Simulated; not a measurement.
## The vacancy V_Hf in HfO2 (P2_1/c) at charge 0

One charge state (0) of a vacancy in HfO2 (P2_1/c), run in a cell of 96 host atoms with 1 Hf taken out.

Main program and level: unnamed code; plane-wave PAW DFT, r2SCAN; relaxation and single points of a defect supercell.

## 1. Starting point

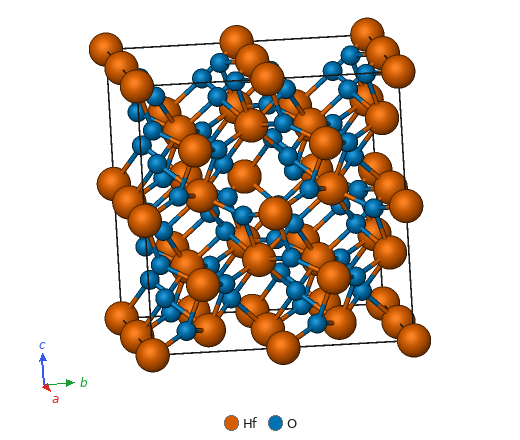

Start, viewed slightly off an axis; hafnium orange, oxygen blue. Bonds to atoms that aren't drawn are left out. Some periodic images of atoms are drawn too.

The cell holds 95 atoms: 31 Hf and 64 O. Cell: a = 10.229 Å, b = 10.363 Å, c = 10.593 Å, α = 90.0°, β = 99.5°, γ = 90.0°. It derives from HfO2 (space group P2_1/c). Nearest the centre at fractional (0.638, 0.521, 0.604): O92 at 2.04 Å, O22 at 2.05 Å, O68 at 2.14 Å, O84 at 2.14 Å, O90 at 2.16 Å, O53 at 2.24 Å, O89 at 2.25 Å, Hf2 at 3.31 Å.

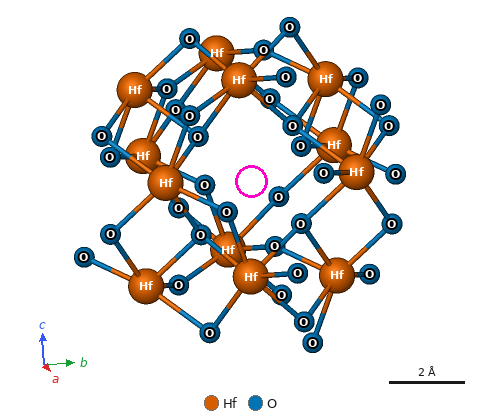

The atoms within 5 Å of the centre. A ring marks the centre wherever it is empty.

Screening for the image-charge correction: ε∞ = principal values (4.69, 5.07, 5.10), ε0 = principal values (14.94, 18.84, 20.97), from a response run on this crystal (DFPT, PBEsol) at that run's own cell.

The cell's shortest repeat is 10.2 Å.

The run is spin-polarised, with the moment locked to 2 μB.

## 2. Relaxing the atoms, r2SCAN

Each atom starts 0.05 Å or so off its site in a random direction. Forces are taken at one point at (¼, ¼, ¼). The moment is locked at 2 μB to get this spin state; other moments, where tried, are runs of their own.

Input file q0_M2.relax/input.yaml:

```yaml
crystal:
  lattice:
    - [5.1147261, 0.0, 0.00439019]
    - [0.0, 5.18131446, 0.0]
    - [-0.87521973, 0.0, 5.22383692]
  atoms:
    - { symbol: Hf, position: [0.27617736, 0.45817268, 0.70826145] }
    - { symbol: Hf, position: [0.72382264, 0.95817268, 0.79173855] }
    - { symbol: Hf, position: [0.72382264, 0.54182732, 0.29173855] }
    - { symbol: Hf, position: [0.27617736, 0.04182732, 0.20826145] }
    - { symbol: O, position: [0.44799702, 0.74237159, 0.97842199] }
    - { symbol: O, position: [0.55200298, 0.24237159, 0.52157801] }
    - { symbol: O, position: [0.55200298, 0.25762841, 0.02157801] }
    - { symbol: O, position: [0.44799702, 0.75762841, 0.47842199] }
    - { symbol: O, position: [0.06994267, 0.3334755, 0.34426316] }
    - { symbol: O, position: [0.93005733, 0.8334755, 0.15573684] }
    - { symbol: O, position: [0.93005733, 0.6665245, 0.65573684] }
    - { symbol: O, position: [0.06994267, 0.1665245, 0.84426316] }
  supercell: [2, 2, 2]
  defects: [{ vacancy: 87 }]
basis:
  ecutwfc: 500
  xc_grid: 2
hamiltonian:
  xc: r2scan
  pseudopotentials: { kind: paw, paw: { folder: soft_1 } }
kpoints:
  mp_grid: { grid: [1, 1, 1], shift: [0.25, 0.25, 0.25] }
magnetization:
  spin_polarized: true
  initial_magnetization: 2
  spin_locking: { lock_magnetization: hard }
scf:
  occupations: { method: fixed }
  max_iter: 100
output:
  forces: true
  charged_corrections:
    epsilon: [[5.04, 0.0, 0.14], [0.0, 5.07, 0.0], [0.14, 0.0, 4.75]]
    static_epsilon: [[20.65, 0.0, 1.35], [0.0, 18.84, 0.0], [1.35, 0.0, 15.26]]
relax:
  f_tol: 0.02
  max_steps: 80
  random_displacement: { amplitude: 0.05, seed: 2609 }
checkpoint:
  write: "../q0_M2.relax.run"
  compress: false
  write_wavefunctions: true
  write_every: 100000
```

The run is started by

```sh
$ dft run input.yaml --threads 10 --pin off --max-ram 37683MiB --backend cuda --events-out ev --progress --plain --runs-dir out
```

Numbers of over 12 decimals in the logs are rounded to 6 here.

The log of the run:

```text
[... repeated set-up lines and file paths are left out, and long positions are rounded to six places ...]
Warning: This run holds its total moment fixed (magnetization.spin_locking.lock_magnetization: hard) and mixes its density by anderson or broyden (scf.mixing.algorithm, typed or taken by auto). [...]
Engine: dft, x86_64-unknown-linux-gnu
Pseudopotentials: kind: paw
Pseudopotential: Hf, paw, valence charge 26, recommended cutoff 500 eV (meta_gga), soft_1/Hf.paw
Pseudopotential: O, paw, valence charge 6, recommended cutoff 500 eV (meta_gga), soft_1/O.paw
Functional definition: r2SCAN
  parameter k0 = 0.174
  parameter k1 = 0.065
  parameter a1 = 4.9479
  exchange = r2scan_x(k0 = k0, k1 = k1, a1 = a1)
  correlation = r2scan_c
device memory: the entry about to start is reckoned to put 11.3 GiB on a device that reports 78.6 GiB free
GPU FFT provider: cuFFT
GPU libraries: cuBLAS 13.8.2, cuFFT 12.4.0, cuSOLVER 12.3.4
Crystal: 95 atoms, lattice volume = 1107.655 Å³
Basis set: ecut = 500 eV, 28081 PW (Γ), exchange–correlation on 150×160×160 points (8 copies of the dense FFT grid, shifted against one another)
Bands: 716, of which v1, the nominal top of the filled ones, is band 595 counted from 1 (594 counted from 0)
Symmetry: 1 space group operations
k-points: 1
Non-local potential: Hf, projectors of the file, l = 0: 3, l = 1: 2, l = 2: 2, l = 3: 3
Non-local potential: O, projectors of the file, l = 0: 2, l = 1: 2, l = 2: 1
PAW form: soft (Blöchl's): semilocal exchange-correlation on the pseudo side does not see the compensation charge
PAW frozen core: Hf, regenerated for the run's functional (the file was generated under x = pbe(κ = 0.804, μ = 0.219515), c = pbe(β = 0.066725))
PAW frozen core: O, regenerated for the run's functional (the file was generated under x = pbe(κ = 0.804, μ = 0.219515), c = pbe(β = 0.066725))
PAW one-centre angular grid: Hf, 974 points (default); XC on 224 Gauss nodes
PAW one-centre angular grid: O, 302 points (default); XC on 160 Gauss nodes
Initial density: superposition of atomic densities (chi_scale 0.1, normalization cell, long waves kept (reshape's long-wave potential 0.60 eV rms))
Starting moments: Σ|m| = 2 μB on 95 of 95 sites
Initial wavefunctions: pseudopotential atomic-orbital guess
GPU buffer pool allocated for 480000 grid points (all kernels)
GPU transforms: local potential: pruned to the plane-wave sphere, on 75×75×80; band sums: pruned to the plane-wave sphere, on 75×80×80
Functional: x = r2scan, c = r2scan; τ floored in thin density (d = 2e-4 eV/Å³)
SCF iter   1: F=—  HF=-524333.655594 eV  |F-HF|=—  |Δ(HF+E_count)|=         —  Δρ=5.74e-2 (↑4.88e-2 ↓5.74e-2)  dr2=1.42e2  dr2_τ=1.64e0  dr2_m=1.01e0  M=2.000 μB ∫|m|=2.162 μB  β_m=1.20  ethr=3.10e-3  ⟨swp⟩=5.0  Hψ=3918  notcnv=0  defer=236
preconditioner: auto → Resta (q_TF=auto, 2.761 Å⁻¹)  ε∞=4.5  [insulator: Δε(μ)=0.162 eV  Ē_g=19.935 eV  n_scr=410 (ndim 8)  ℏωp=37.5 eV  f_vac=0.015  ε∞_Penn≈4.5]
spin=Collinear: Resta preconditioning applied to the charge; magnetization (m = ρ↑ − ρ↓) channel mixes plain (no charge-response kernel on spin).
SCF iter   2: F=—  HF=-524318.270969 eV  |F-HF|=—  |Δ(HF+E_count)|=    1.54e1  Δρ=3.94e-2 (↑3.43e-2 ↓3.94e-2)  dr2=5.90e1  dr2_τ=9.03e-1  dr2_m=1.07e0  M=2.000 μB ∫|m|=2.284 μB  β_m=1.20  ethr=3.10e-3  ⟨swp⟩=3.0  Hψ=2486  notcnv=0  defer=234  κ⁻¹=1.0e0(r=1)
SCF iter   3: F=—  HF=-524316.377530 eV  |F-HF|=—  |Δ(HF+E_count)|=    1.89e0  Δρ=3.07e-2 (↑2.76e-2 ↓3.07e-2)  dr2=3.77e1  dr2_τ=6.28e-1  dr2_m=5.48e-1  M=2.000 μB ∫|m|=2.412 μB  β_m=1.20  ethr=3.10e-3  ⟨swp⟩=3.0  Hψ=2465  notcnv=0  defer=230  κ⁻¹=2.9e-1(r=2)
SCF iter   4: F=—  HF=-524315.022014 eV  |F-HF|=—  |Δ(HF+E_count)|=    1.36e0  Δρ=2.47e-2 (↑2.14e-2 ↓2.47e-2)  dr2=2.56e1  dr2_τ=3.98e-1  dr2_m=3.87e-1  M=2.000 μB ∫|m|=2.557 μB  β_m=1.20  ethr=3.10e-3  ⟨swp⟩=2.0  Hψ=2227  notcnv=0  defer=237  κ⁻¹=1.8e-1(r=3)
SCF iter   5: F=—  HF=-524313.853951 eV  |F-HF|=—  |Δ(HF+E_count)|=    1.17e0  Δρ=1.59e-2 (↑1.59e-2 ↓1.45e-2)  dr2=1.02e1  dr2_τ=1.46e-1  dr2_m=1.70e-1  M=2.000 μB ∫|m|=3.088 μB  β_m=1.20  ethr=2.15e-3  ⟨swp⟩=2.0  Hψ=2228  notcnv=0  defer=236  κ⁻¹=2.1e-2(r=4)
SCF iter   6: F=—  HF=-524313.429993 eV  |F-HF|=—  |Δ(HF+E_count)|=   4.24e-1  Δρ=1.24e-2 (↑9.77e-3 ↓1.24e-2)  dr2=4.31e0  dr2_τ=8.90e-2  dr2_m=4.58e-1  M=2.000 μB ∫|m|=4.014 μB  β_m=1.20  ethr=8.56e-4  ⟨swp⟩=3.0  Hψ=2295  notcnv=0  defer=234  κ⁻¹=1.5e-2(r=5)
SCF iter   7: F=—  HF=-524313.558566 eV  |F-HF|=—  |Δ(HF+E_count)|=   1.29e-1  Δρ=8.04e-3 (↑6.84e-3 ↓8.04e-3)  dr2=2.31e0  dr2_τ=3.00e-2  dr2_m=1.04e-1  M=2.000 μB ∫|m|=4.149 μB  β_m=1.20  ethr=3.62e-4  ⟨swp⟩=2.5  Hψ=2075  notcnv=0  defer=238  κ⁻¹=5.3e-3(r=6)
SCF iter   8: F=—  HF=-524313.637250 eV  |F-HF|=—  |Δ(HF+E_count)|=   7.87e-2  Δρ=5.17e-3 (↑4.88e-3 ↓5.17e-3)  dr2=9.99e-1  dr2_τ=1.14e-2  dr2_m=3.00e-2  M=2.000 μB ∫|m|=4.156 μB  β_m=1.20  ethr=1.94e-4  ⟨swp⟩=2.5  Hψ=2458  notcnv=0  defer=237  κ⁻¹=1.9e-3(r=7)
SCF iter   9: F=—  HF=-524313.860149 eV  |F-HF|=—  |Δ(HF+E_count)|=   2.23e-1  Δρ=4.24e-3 (↑3.00e-3 ↓4.24e-3)  dr2=4.20e-1  dr2_τ=6.65e-3  dr2_m=2.92e-2  M=2.000 μB ∫|m|=4.166 μB  β_m=1.20  ethr=8.39e-5  ⟨swp⟩=3.0  Hψ=2099  notcnv=0  defer=238  κ⁻¹=2.2e-4(r=8)
SCF iter  10: F=—  HF=-524313.932255 eV  |F-HF|=—  |Δ(HF+E_count)|=   7.21e-2  Δρ=3.17e-3 (↑2.21e-3 ↓3.17e-3)  dr2=2.35e-1  dr2_τ=3.45e-3  dr2_m=1.58e-2  M=2.000 μB ∫|m|=4.203 μB  β_m=1.20  ethr=3.53e-5  ⟨swp⟩=3.0  Hψ=2093  notcnv=0  defer=238  κ⁻¹=2.4e-4(r=8)
SCF iter  11: F=—  HF=-524313.964197 eV  |F-HF|=—  |Δ(HF+E_count)|=   3.19e-2  Δρ=2.75e-3 (↑1.84e-3 ↓2.75e-3)  dr2=2.03e-1  dr2_τ=1.85e-3  dr2_m=7.73e-3  M=2.000 μB ∫|m|=4.206 μB  β_m=1.20  ethr=1.98e-5  ⟨swp⟩=2.5  Hψ=2068  notcnv=0  defer=238  κ⁻¹=2.3e-4(r=8)
SCF iter  12: F=—  HF=-524313.968179 eV  |F-HF|=—  |Δ(HF+E_count)|=   3.98e-3  Δρ=2.69e-3 (↑1.58e-3 ↓2.69e-3)  dr2=1.48e-1  dr2_τ=2.61e-3  dr2_m=1.30e-2  M=2.000 μB ∫|m|=4.191 μB  β_m=1.20  ethr=1.70e-5  ⟨swp⟩=3.0  Hψ=2270  notcnv=0  defer=238  κ⁻¹=4.1e-4(r=8)
SCF iter  13: F=—  HF=-524314.000452 eV  |F-HF|=—  |Δ(HF+E_count)|=   3.23e-2  Δρ=2.35e-3 (↑1.05e-3 ↓2.35e-3)  dr2=9.02e-2  dr2_τ=1.78e-3  dr2_m=1.25e-2  M=2.000 μB ∫|m|=4.192 μB  β_m=1.20  ethr=1.24e-5  ⟨swp⟩=3.0  Hψ=2147  notcnv=0  defer=238  κ⁻¹=5.8e-4(r=8)
SCF iter  14: F=—  HF=-524314.009771 eV  |F-HF|=—  |Δ(HF+E_count)|=   9.32e-3  Δρ=1.06e-3 (↑7.17e-4 ↓1.06e-3)  dr2=2.22e-2  dr2_τ=3.16e-4  dr2_m=1.54e-3  M=2.000 μB ∫|m|=4.190 μB  β_m=1.20  ethr=7.58e-6  ⟨swp⟩=3.0  Hψ=2132  notcnv=0  defer=238  κ⁻¹=2.4e-3(r=8)
[...]
SCF iter   4: F=—  HF=-524317.561834 eV  |F-HF|=—  |Δ(HF+E_count)|=   6.31e-3  Δρ=1.52e-4 (↑1.52e-4 ↓1.37e-4)  dr2=3.22e-4  dr2_τ=8.04e-6  dr2_m=7.47e-6  M=2.000 μB ∫|m|=4.455 μB  β_m=1.20  ethr=1.58e-7  ⟨swp⟩=2.0  Hψ=2157  notcnv=0  defer=238  κ⁻¹=4.7e-3(r=3)
SCF iter   5: F=—  HF=-524317.561951 eV  |F-HF|=—  |Δ(HF+E_count)|=   1.16e-4  Δρ=7.96e-5 (↑6.17e-5 ↓7.96e-5)  dr2=1.25e-4  dr2_τ=2.22e-6  dr2_m=5.93e-6  M=2.000 μB ∫|m|=4.455 μB  β_m=1.20  ethr=2.71e-8  ⟨swp⟩=2.0  Hψ=2138  notcnv=0  defer=234  κ⁻¹=1.5e-3(r=4)
SCF iter   6: F=—  HF=-524317.568963 eV  |F-HF|=—  |Δ(HF+E_count)|=   7.01e-3  Δρ=4.64e-5 (↑4.60e-5 ↓4.64e-5)  dr2=6.05e-5  dr2_τ=6.66e-7  dr2_m=3.36e-7  M=2.000 μB ∫|m|=4.455 μB  β_m=1.20  ethr=1.05e-8  ⟨swp⟩=2.0  Hψ=2126  notcnv=0  defer=233  κ⁻¹=6.0e-4(r=5)
SCF iter   7: F=—  HF=-524317.568978 eV  |F-HF|=—  |Δ(HF+E_count)|=   1.47e-5  Δρ=3.42e-5 (↑2.18e-5 ↓3.42e-5)  dr2=2.38e-5  dr2_τ=4.55e-7  dr2_m=1.88e-6  M=2.000 μB ∫|m|=4.455 μB  β_m=1.20  ethr=5.08e-9  ⟨swp⟩=2.0  Hψ=2141  notcnv=0  defer=233  κ⁻¹=6.8e-5(r=6)
SCF iter   8: F=—  HF=-524317.568980 eV  |F-HF|=—  |Δ(HF+E_count)|=   1.98e-6  Δρ=1.42e-5 (↑1.37e-5 ↓1.42e-5)  dr2=6.10e-6  dr2_τ=9.22e-8  dr2_m=6.51e-8  M=2.000 μB ∫|m|=4.455 μB  β_m=1.20  ethr=2.00e-9  ⟨swp⟩=2.0  Hψ=2139  notcnv=0  defer=233  κ⁻¹=3.6e-5(r=7)
SCF iter   9: F=—  HF=-524317.568981 eV  |F-HF|=—  |Δ(HF+E_count)|=   1.49e-6  Δρ=9.65e-6 (↑7.06e-6 ↓9.65e-6)  dr2=1.52e-6  dr2_τ=4.30e-8  dr2_m=1.31e-7  M=2.000 μB ∫|m|=4.455 μB  β_m=1.20  ethr=5.13e-10  ⟨swp⟩=2.0  Hψ=2326  notcnv=0  defer=233  κ⁻¹=1.6e-5(r=8)
SCF iter  10: F=—  HF=-524317.568982 eV  |F-HF|=—  |Δ(HF+E_count)|=   4.93e-7  Δρ=5.71e-6 (↑5.71e-6 ↓5.61e-6)  dr2=6.72e-7  dr2_τ=1.23e-8  dr2_m=8.55e-9  M=2.000 μB ∫|m|=4.455 μB  β_m=1.20  ethr=1.28e-10  ⟨swp⟩=2.0  Hψ=2128  notcnv=0  defer=233  κ⁻¹=8.3e-5(r=8)
SCF iter  11: F=—  HF=-524317.568982 eV  |F-HF|=—  |Δ(HF+E_count)|=   3.15e-7  Δρ=3.41e-6 (↑3.29e-6 ↓3.41e-6)  dr2=2.58e-7  dr2_τ=4.84e-9  dr2_m=4.92e-9  M=2.000 μB ∫|m|=4.455 μB  β_m=1.20  ethr=5.65e-11  ⟨swp⟩=2.0  Hψ=2139  notcnv=0  defer=233  κ⁻¹=6.5e-5(r=8)
SCF iter  12: F=-524317.568982 eV  HF=-524317.568982 eV  |F-HF|=4.07e-9  |Δ(HF+E_count)|=   1.53e-7  Δρ=1.65e-6 (↑1.65e-6 ↓1.16e-6)  dr2=6.59e-8  dr2_τ=1.20e-9  dr2_m=4.43e-9  M=2.000 μB ∫|m|=4.455 μB  ethr=8.40e-12  ⟨swp⟩=3.5  Hψ=3821  notcnv=0
SCF 12 converged in 12 iterations: F = -524317.568982 eV  dr2 = 6.59e-8
relax step  12: F+E_penalty+E_count = -524317.56898212 eV  Δ(F+E_penalty+E_count) = -3.184e-4 eV  max|allowed force component| = 6.492e-3 eV/Å  Δτ_max = 0.0036 Å  (12 SCF iters, accepted)
NSCF: frozen V_eff on 1 k-points
the band table was solved once a step of the walk had ended and its energy, with any forces and stress, was formed, with the checks that follow a solve (5939 applications of the Hamiltonian). They found nothing against the state; [...]
iter 1 solved again at ethr=5.58e-12 eV; its pass at ethr=3.10e-3 eV (dr2=6.64e-8 eV) is discarded
SCF iter   1: F=—  HF=-524317.568982 eV  |F-HF|=—  |Δ(HF+E_count)|=         —  Δρ=1.65e-6 (↑1.65e-6 ↓1.16e-6)  dr2=6.60e-8  dr2_τ=1.20e-9  dr2_m=4.43e-9  M=2.000 μB ∫|m|=4.455 μB  β_m=1.20  ethr=5.58e-12  ⟨swp⟩=2.0  Hψ=5166  notcnv=0
SCF iter   2: F=-524317.568982 eV  HF=-524317.568982 eV  |F-HF|=3.84e-9  |Δ(HF+E_count)|=   6.75e-9  Δρ=8.92e-7 (↑8.92e-7 ↓8.27e-7)  dr2=3.47e-8  dr2_τ=2.53e-10  dr2_m=1.68e-10  M=2.000 μB ∫|m|=4.455 μB  ethr=5.55e-12  ⟨swp⟩=3.0  Hψ=3796  notcnv=0
SCF 13 converged in 2 iterations: F = -524317.568982 eV  dr2 = 3.47e-8
NSCF: frozen V_eff on 1 k-points
the band table was solved once a step of the walk had ended and its energy, with any forces and stress, was formed, with the checks that follow a solve (4495 applications of the Hamiltonian). They found nothing against the state; [...]
SCF converged after 2 iterations
Stability not checked: this state was not tested for a lower state beside it, because the mixer in use, unlike msr1, does not test its closes by its own steps (another_mixer; see scf.mixing.algorithm and scf.lower_state_search)
Magnetization: 2.0000 μB (596.0000 up, 594.0000 down)
Absolute magnetization: 4.4664 μB (∫|ρ↑−ρ↓|, with the PAW one-centre terms)
Spin contamination: 1.0227 ħ² per cell (⟨S²⟩ above its minimum at these occupations)
Per-site moments (μB) at R_I (Å): [(0.00250992, 0.838765), (-0.000686921, 0.837770), (4.2303518893370124e-5, 0.840541), [... 92 left out ...]
Free energy (F): -524317.568982 eV
Harris-Foulkes:  -524317.568982 eV  (|F-HF|=3.84e-9)
Internal energy: -524317.568982 eV  (E = F + TS)
E sigma→0 (E₀):  -524317.568982 eV
Fermi energy:    12.055586 (↑ 12.031338, ↓ 12.055586) eV
--- Per-component energies (eV) ---
  E_band       = -2688.288753
  E_kinetic    = 23438.847167
  E_local      = -236570.405081  (includes V_loc(G=0)·N_el)
  E_nonlocal   = 5215.802266
  E_hartree    = 112318.317640
  E_xc         = -12372.169060
  E_vxc        = -15256.041398  (∫ρ·V_xc dr)
  E_paw        = -249978.345710  (= ΣΔE_a)
  E_vpaw       = -5000.144676  (= ΣTr[D̂ρ^β])
  E_aug_tail   = 0.020145  (compensation charges beyond the density's cutoff)
  E_vtau       = 846.997745  (kinetic-family band-sum trace: ∫τ·v_τ [+ j·A + Jᵃ·Aᵃ] dr)
  E_ewald      = -166377.560295
  E_core_change = 7.923946  (= ΣΔE_core)
  E_smearing   = -0.000000  (= −TS)
  E_closure    = 0.000000  (closes the sum)
  Σ components = -524317.568982   (vs F -524317.568982, Δ=0.00e0)
--- Forces (eV/Å), atoms counted from 1 ---
  atom   1  Hf    -0.00003347     0.00020272     0.00080586
  atom   2  Hf     0.00151882     0.00174590     0.00230834
  [... 19 atoms left out ...]
  atom  22  O      0.00344900    -0.00020623    -0.00159415
  [... 30 atoms left out ...]
  atom  53  O     -0.00001659    -0.00243352    -0.00099268
  [... 14 atoms left out ...]
  atom  68  O     -0.00239337    -0.00213371    -0.00111867
  [... 4 atoms left out ...]
  atom  73  Hf     0.00197713     0.00355600    -0.00250211
  [... 10 atoms left out ...]
  atom  84  O     -0.00002564    -0.00171354    -0.00057075
  atom  85  Hf    -0.00106533    -0.00036764    -0.00322760
  [... 3 atoms left out ...]
  atom  89  O      0.00314321    -0.00037044    -0.00069285
  atom  90  O      0.00069760    -0.00178576     0.00274441
  [... 1 atom left out ...]
  atom  92  O      0.00051805    -0.00148558     0.00358123
  [... 3 atoms left out ...]
  max |Σ_I F_I| component: 5.47e-3 eV/Å
--- Band table (eV) ---
  k-point 0 ↑: bands = ["-49.9916", "-49.9676", "-49.9427", "-49.9151", [... 708 left out ...] "21.3908", "21.4522", "21.4815", "21.5435"]
  k-point 0 ↓: bands = ["-49.9924", "-49.9787", "-49.9398", "-49.9222", [... 708 left out ...] "21.4015", "21.4670", "21.4934", "21.5507"]
--- Relaxed structure (12 steps of the walk, 10 accepted, 0 SCFs on fresh bases) ---
  F+E_penalty+E_count = -524317.56898212 eV   max|allowed force component| = 6.492e-3 eV/Å
  atoms:
    - { symbol: Hf, position: [0.137006, 0.229185, 0.354184] }
    - { symbol: Hf, position: [0.360811, 0.479491, 0.387938] }
    [... 19 atoms left out ...]
    - { symbol: O, position: [0.442542, 0.428294, 0.579128] }
    [... 30 atoms left out ...]
    - { symbol: O, position: [0.733433, 0.360631, 0.485808] }
    [... 14 atoms left out ...]
    - { symbol: O, position: [0.732849, 0.373895, 0.753293] }
    [... 4 atoms left out ...]
    - { symbol: Hf, position: [0.646755, 0.734444, 0.355486] }
    [... 10 atoms left out ...]
    - { symbol: O, position: [0.538517, 0.573152, 0.379673] }
    - { symbol: Hf, position: [0.637221, 0.730536, 0.855523] }
    [... 3 atoms left out ...]
    - { symbol: O, position: [0.789525, 0.628909, 0.771423] }
    - { symbol: O, position: [0.785756, 0.639886, 0.498292] }
    [... 1 atom left out ...]
    - { symbol: O, position: [0.544001, 0.687260, 0.657270] }
    [... 3 atoms left out ...]
```

Run time: 42 s. Hardware: 1 × NVIDIA H100 80GB HBM3 with 10 threads of AMD EPYC 7R13 (Zen 3), shared host; peak memory 4.3 GiB.

[end of part 1 of 2]

[Logs are printed without paths, hosts, clocks, repeated set-up lines and the standing remarks that a program may print on its own settings, such as how far it seeks lower states.]

[Hosts, paths, dates, database ids (printed as entryN), source tags and the programs' standing remarks are cut or masked in the printed files.]

[A defect's name tells the site on which it was built; relaxed atoms can leave that site.]

[For some hosts the program warned that the k-mesh of the response run may be too coarse for force constants and the static dielectric constant; such warnings are not shown here.]
